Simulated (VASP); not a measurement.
# A vacancy on the Co site in a supercell of CoSn, part 2 of 6

Wanted: what a vacancy on the Co site costs in CoSn and how the lattice relaxes round it. The start is a computed cell from the Materials Project.

VASP 6.6.1, plane waves and PAW; the level of theory is named at each step.

So far. Step 2 (Relaxing the host crystal): The run ended after 3 ionic steps, 0.027 eV below its first step, once forces and stress met EDIFFG = -0.02.

## Step 3: The supercell without the defect

Level of this step: PBE, spin-polarised from a ferromagnetic start; plane waves and PAW (Sn, Co) (VASP).

System of this step: CoSn. The structure is hexagonal, space group P6/mmm (No. 191). Conventional cell: a = 5.291 Å, b = 5.291 Å, c = 4.223 Å, α = 90.00°, β = 90.00°, γ = 120.00°. Nearest to Sn lie 6 Co at 2.65 Å. Sn has 6 Co at 2.61 Å nearest. Nearest to Co lie 6 Sn at 2.61 to 2.65 Å and 4 Co at 2.65 Å. Nearest to Co lie 6 Sn at 2.61 to 2.65 Å and 4 Co at 2.65 Å. Farther neighbours are not listed.

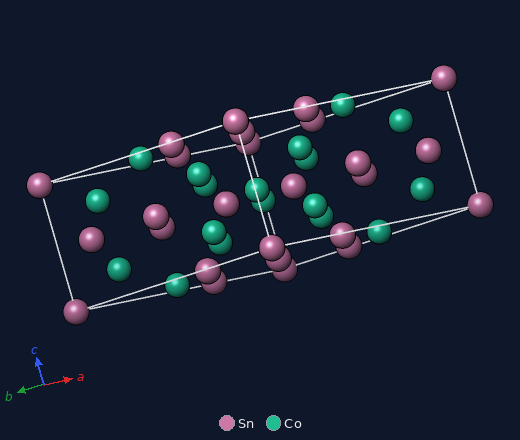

The cell of this step (tin pink, cobalt teal). Some periodic images of atoms are drawn too.

The same cell, mesh and cutoff without the defect give the energy to subtract and, in a gapped host, the band edges to count from, so that most errors cancel.

INCAR reads:

```
SYSTEM = CoSn
PREC = Normal
ENCUT = 300
EDIFF = 1E-05
NELM = 120
ISMEAR = 1
SIGMA = 0.2
LREAL = Auto
ALGO = Fast
GGA = PE
NBANDS = 128
ISPIN = 2
MAGMOM = 0 0 0 0 0 0 0 0 0 0 0 0 2 2 2 2 2 2 2 2 2 2 2 2
LASPH = .TRUE.
LMAXMIX = 4
LORBIT = 11
LWAVE = .FALSE.
LCHARG = .FALSE.
KPAR = 4
```

POSCAR reads:

```
CoSn
1.0
   -7.9368269659      4.5823291853      4.2231746987
    7.9368269659     -4.5823291853      4.2231746987
    2.6456089887      4.5823291853     -4.2231746987
Sn Co
12 12
Direct
    0.0000000000      0.0000000000      0.0000000000
    0.5000000000      0.5000000000      0.0000000000
    0.5000000000      0.0000000000      0.5000000000
    0.0000000000      0.5000000000      0.5000000000
    0.5833333334      0.4166666667      0.5000000000
    0.0833333334      0.9166666667      0.5000000000
    0.0833333334      0.4166666667      0.0000000000
    0.5833333334      0.9166666667      0.0000000000
    0.4166666667      0.5833333334      0.5000000000
    0.9166666667      0.0833333334      0.5000000000
    0.9166666667      0.5833333334      0.0000000000
    0.4166666666      0.0833333333      0.0000000000
    0.0000000000      0.2500000000      0.2500000000
    0.5000000000      0.7500000000      0.2500000000
    0.5000000000      0.2500000000      0.7500000000
    0.0000000000      0.7500000000      0.7500000000
    0.2500000000      0.2500000000      0.5000000000
    0.7500000000      0.7500000000      0.5000000000
    0.7500000000      0.2500000000      0.0000000000
    0.2500000000      0.7500000000      0.0000000000
    0.2500000000      0.0000000000      0.2500000000
    0.7500000000      0.5000000000      0.2500000000
    0.7500000000      0.0000000000      0.7500000000
    0.2500000000      0.5000000000      0.7500000000
```

KPOINTS reads:

```
Automatic mesh
0
Gamma
4 4 4
0 0 0
```

The projector-augmented-wave data sets are Sn and Co (PBE family, release 64).

The run is started by

```bash
$ mpirun -np 4 vasp_std
```

The program printed:

```text
[banner, memory and clock lines left out]
running    4 mpi-ranks, on    1 nodes
 distrk:  each k-point on    1 cores,    4 groups
 distr:  one band on    1 cores,    1 groups

 POSCAR found type information on POSCAR SnCo
 POSCAR found :  2 types and      24 ions
 LDA part: xc-table for (Slater+PW92), standard interpolation
 POSCAR, INCAR and KPOINTS ok, starting setup
 FFT: planning ... GRIDC
 FFT: planning ... GRID_SOFT
 FFT: planning ... GRID
 WAVECAR not read
 entering main loop
       N       E                     dE             d eps       ncg     rms          rms(c)
DAV:   1     0.848140943020E+03    0.84814E+03   -0.42143E+04  9216   0.803E+02
DAV:   2    -0.637472859833E+02   -0.91189E+03   -0.84469E+03  9240   0.234E+02
DAV:   3    -0.138361734571E+03   -0.74614E+02   -0.67550E+02 10528   0.799E+01
DAV:   4    -0.140544931430E+03   -0.21832E+01   -0.21581E+01 10488   0.144E+01
DAV:   5    -0.140586933800E+03   -0.42002E-01   -0.41992E-01 11648   0.168E+00    0.325E+01
RMM:   6    -0.157648982486E+03   -0.17062E+02   -0.12374E+02  9837   0.457E+01    0.460E+01
RMM:   7    -0.132571285220E+03    0.25078E+02   -0.43692E+01  9230   0.284E+01    0.121E+01
RMM:   8    -0.132828971119E+03   -0.25769E+00   -0.32868E+00  9409   0.460E+00    0.716E+00
RMM:   9    -0.135778373385E+03   -0.29494E+01   -0.25886E+00  9911   0.561E+00    0.235E+01
RMM:  10    -0.133009570718E+03    0.27688E+01   -0.19539E+00  9721   0.583E+00    0.363E+00
RMM:  11    -0.133075861194E+03   -0.66290E-01   -0.11652E-01 10191   0.121E+00    0.112E+00
RMM:  12    -0.133115484359E+03   -0.39623E-01   -0.53459E-02 10132   0.532E-01    0.398E-01
RMM:  13    -0.133118501503E+03   -0.30171E-02   -0.93500E-03 10534   0.273E-01    0.197E-01
RMM:  14    -0.133118736049E+03   -0.23455E-03   -0.27177E-03 11246   0.139E-01    0.103E-01
RMM:  15    -0.133118883016E+03   -0.14697E-03   -0.79785E-04 11445   0.728E-02    0.492E-02
RMM:  16    -0.133118930387E+03   -0.47370E-04   -0.21674E-04 11819   0.368E-02    0.315E-02
RMM:  17    -0.133118953204E+03   -0.22818E-04   -0.46553E-05  8729   0.175E-02    0.106E-02
RMM:  18    -0.133118959273E+03   -0.60686E-05   -0.12452E-05  6391   0.102E-02
   1 F= -.13311896E+03 E0= -.13315285E+03  d E =0.101667E+00  mag=    -0.0027
```

Wall time 2.8 min (4 MPI ranks of AMD EPYC 9R45, shared host); peak memory 2.6 GiB; 9.8 min of CPU time.

OUTCAR, selected parts (step 3):

```text
  LATTYP: Found a face centered orthorhombic cell.
 ALAT       =     8.4463493974
 B/A-ratio  =     1.2529005677
 C/A-ratio  =     2.1700874400

 Subroutine GETGRP returns: Found  8 space group operations
 (whereof  8 operations were pure point group operations)

The static configuration has the point symmetry D_2h.

 Found     18 irreducible k-points:

   k-points           NKPTS =     18   k-points in BZ     NKDIM =     18   number of bands    NBANDS=    128

   dimension x,y,z NGX =    48 NGY =   48 NGZ =   30
   dimension x,y,z NGXF=    96 NGYF=   96 NGZF=   60

   ENCUT  =  300.0 eV  22.05 Ry    4.70 a.u.  14.25 14.25  9.56*2*pi/ulx,y,z

   NELECT =     156.0000    total number of electrons

 E-fermi :   7.6628

 spin component 1
 k-point     1 :       0.0000    0.0000    0.0000
  band No.  band energies     occupation
    ...
     75       7.2883      1.01181
     76       7.3086      1.01558
     77       7.3086      1.01558
     78       7.5557      0.88884
     79       7.5557      0.88884
     80       8.1214     -0.00277
     81       8.1214     -0.00277
     82       8.2079     -0.00040
     83       8.2916     -0.00004
     84       8.4108     -0.00000
    ...

 k-point     2 :       0.2500   -0.0000    0.0000
  band No.  band energies     occupation
    ...
     75       7.4066      1.03501
     76       7.4660      1.02336
     77       7.5182      0.96769
     78       7.5702      0.84894
     79       7.6110      0.71123
     80       8.0016     -0.01882
     81       8.2187     -0.00030
     82       8.4031     -0.00000
     83       8.4156     -0.00000
     84       8.4997     -0.00000
    ...

 k-point     3 :       0.5000   -0.0000    0.0000
  band No.  band energies     occupation
    ...
     72       7.4309      1.03474
     73       7.4423      1.03275
     74       7.4423      1.03275
     75       7.5159      0.97139
     76       7.5159      0.97139
     77       7.8816     -0.03233
     78       7.8816     -0.03233
     79       8.0271     -0.01362
     80       8.0271     -0.01362
     81       8.1180     -0.00297
    ...

 k-point     4 :       0.2500    0.2500    0.0000
  band No.  band energies     occupation
    ...
     72       7.4207      1.03543
     73       7.4586      1.02716
     74       7.4586      1.02716
     75       7.5280      0.95037
     76       7.5350      0.93663
     77       7.7167      0.28088
     78       7.9906     -0.02128
     79       8.0079     -0.01746
     80       8.0079     -0.01746
     81       8.1806     -0.00077
    ...

  Total        0.4691708      0.4443794     -0.5225488     -0.0214700     -0.0000000      0.0000000
  in kB        1.8352726      1.7382953     -2.0440732     -0.0839848     -0.0000000      0.0000000
  external PRESSURE =       0.5098316 kB  Pullay stress =       0.0000000 kB

  energy-cutoff  :      300.00
  volume of cell :      409.58
      direct lattice vectors                 reciprocal lattice vectors
    -7.936826966  4.582329185  4.223174699     0.000000000  0.109114815  0.118394344
     7.936826966 -4.582329185  4.223174699     0.094496201  0.054557407  0.118394344
     2.645608989  4.582329185 -4.223174699     0.094496201  0.163672222  0.000000000

 POSITION                                       TOTAL-FORCE (eV/Angst)
 -----------------------------------------------------------------------------------
      0.00000      0.00000      0.00000         0.000000      0.000000     -0.000000
      0.00000      0.00000      4.22317         0.000000      0.000000     -0.000000
     -2.64561      4.58233      0.00000         0.000000      0.000000     -0.000000
      5.29122      0.00000      0.00000         0.000000      0.000000     -0.000000
     -0.00000      3.05489      2.11159        -0.000863      0.000498      0.000000
      7.93683     -1.52744      2.11159        -0.000863      0.000498      0.000000
      2.64561     -1.52744      2.11159        -0.000863      0.000498      0.000000
      2.64561     -1.52744      6.33476        -0.000863      0.000498      0.000000
      2.64561      1.52744      2.11159         0.000863     -0.000498      0.000000
     -5.29122      6.10977      2.11159         0.000863     -0.000498      0.000000
     -2.64561      1.52744      6.33476         0.000863     -0.000498     -0.000000
     -2.64561      1.52744      2.11159         0.000863     -0.000498      0.000000
      2.64561      0.00000      0.00000         0.000000      0.000000     -0.000000
      2.64561      0.00000      4.22317         0.000000      0.000000     -0.000000
      0.00000      4.58233      0.00000         0.000000      0.000000     -0.000000
      7.93683      0.00000      0.00000         0.000000      0.000000     -0.000000
      1.32280      2.29116      0.00000         0.000000      0.000000     -0.000000
      1.32280      2.29116      4.22317         0.000000      0.000000     -0.000000
     -3.96841      2.29116      4.22317         0.000000      0.000000     -0.000000
      3.96841     -2.29116      4.22317         0.000000      0.000000     -0.000000
     -1.32280      2.29116      0.00000         0.000000      0.000000     -0.000000
     -1.32280      2.29116      4.22317         0.000000      0.000000     -0.000000
     -3.96841      6.87349      0.00000         0.000000      0.000000     -0.000000
      3.96841      2.29116      0.00000         0.000000      0.000000     -0.000000
 -----------------------------------------------------------------------------------
    total drift:                               -0.000000      0.000000      0.000000

  FREE ENERGIE OF THE ION-ELECTRON SYSTEM (eV)
  ---------------------------------------------------
  free  energy   TOTEN  =      -133.1189592730 eV

  energy  without entropy=     -133.2206264072  energy(sigma->0) =     -133.15284832

 total charge
# of ion       s       p       d       tot
------------------------------------------
    1        1.394   1.601   0.218   3.213
    2        1.394   1.601   0.218   3.213
    3        1.394   1.601   0.218   3.213
    4        1.394   1.601   0.218   3.213
    5        1.362   1.827   0.271   3.460
    6        1.362   1.827   0.271   3.460
    7        1.362   1.827   0.271   3.460
    8        1.362   1.827   0.271   3.460
    9        1.362   1.827   0.271   3.460
   10        1.362   1.827   0.271   3.460
   11        1.362   1.827   0.271   3.460
   12        1.362   1.827   0.271   3.460
   13        0.395   0.449   7.452   8.296
   14        0.395   0.449   7.452   8.296
   15        0.395   0.449   7.452   8.296
   16        0.395   0.449   7.452   8.296
   17        0.395   0.449   7.452   8.296
   18        0.395   0.449   7.452   8.296
   19        0.395   0.449   7.452   8.296
   20        0.395   0.449   7.452   8.296
   21        0.395   0.449   7.452   8.296
   22        0.395   0.449   7.452   8.296
   23        0.395   0.449   7.452   8.296
   24        0.395   0.449   7.452   8.296
--------------------------------------------------
tot         21.212  26.406  92.467 140.086

 magnetization (x)
# of ion       s       p       d       tot
------------------------------------------
    1       -0.000   0.000  -0.000   0.000
    2       -0.000   0.000  -0.000   0.000
    3       -0.000   0.000  -0.000   0.000
    4       -0.000   0.000  -0.000   0.000
    5        0.000   0.000   0.000   0.000
    6        0.000   0.000   0.000   0.000
    7        0.000   0.000   0.000   0.000
    8        0.000   0.000   0.000   0.000
    9        0.000   0.000   0.000   0.000
   10        0.000   0.000   0.000   0.000
   11        0.000   0.000   0.000   0.000
   12        0.000   0.000   0.000   0.000
   13       -0.000  -0.000  -0.000  -0.000
   14       -0.000  -0.000  -0.000  -0.000
   15       -0.000  -0.000  -0.000  -0.000
   16       -0.000  -0.000  -0.000  -0.000
   17       -0.000  -0.000  -0.000  -0.000
   18       -0.000  -0.000  -0.000  -0.000
   19       -0.000  -0.000  -0.000  -0.000
   20       -0.000  -0.000  -0.000  -0.000
   21       -0.000  -0.000  -0.000  -0.000
   22       -0.000  -0.000  -0.000  -0.000
   23       -0.000  -0.000  -0.000  -0.000
   24       -0.000  -0.000  -0.000  -0.000
--------------------------------------------------
tot          0.000   0.000  -0.003  -0.003

[... 11 further parts left out ...]
```

This step gave:

```yaml
electronic_cycles: 18
electrons: 156
free_energy_toten: -133.1190 eV
energy_at_zero_smearing: -133.1528 eV
fermi_energy: 7.663 eV
```

The spin moment in the PAW sphere vanishes on all atoms.

The host is treated as a metal, as its relaxation found a gap under 0.3 eV or none, and only the neutral defect is run.

(Continued in part 3 of 6.)

[Lines on the potential files, build, host, timing and source positions are cut from VASP's logs without a mark.]

[Logs are printed without paths, hosts, clocks, repeated set-up lines and the standing remarks that a program may print on its own settings, such as how far it seeks lower states.]

[Hosts, paths, dates, database ids (printed as entryN), source tags and the programs' standing remarks are cut or masked in the printed files.]

[Runs that stopped without an error message from VASP are left out.]

[In band tables of VASP the shares of atoms and orbitals are scaled to a sum of 1 inside the atoms' spheres.]
